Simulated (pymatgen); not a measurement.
# Rb₂KCrF₆: X-ray and neutron lines compared

Rb₂KCrF₆ in the cubic space group Fm3̄m, with a = 8.817 Å. The two patterns below are simulations from the same structure, for Cu Kα radiation (1.5418 Å) and neutrons of 2.0775 Å (without magnetic scattering). The axis d doesn’t depend on the wavelength, so lines of the same planes stand at the same place.

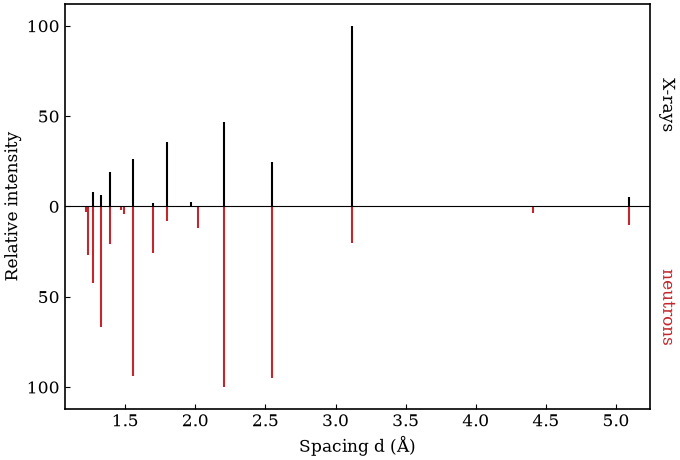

In the range that both cover, (220) (d = 3.117 Å) is the strongest line with X-rays and (400) (d = 2.204 Å) with neutrons. (222) goes from 25 % with X-rays to 95 % with neutrons. (220) goes from 100 % with X-rays to 20 % with neutrons. X-rays scatter from electrons, so Rb with 37 of them outweighs F with 9, and the atoms' scattering falls off towards small d. Neutrons scatter from nuclei, without such a fall-off, and with scattering lengths that have nothing to do with the number of electrons: 7.1 fm for Rb, 3.6 fm for Cr, 3.7 fm for K and 5.7 fm for F. The X-ray pattern was computed with the atoms at rest, the neutron pattern with B factors of 0.9 to 1.3 Å². Both patterns are scaled to their strongest line in the range shown; lines under about 2 % are missing.

What the underlying runs cost (pymatgen, KRb2CrF6), all on 1 thread of Arm Neoverse V1, shared host:

| run | wall time |
| --- | --- |
| X-ray powder pattern | 1.5 s |
| neutron powder pattern | 1.5 s |
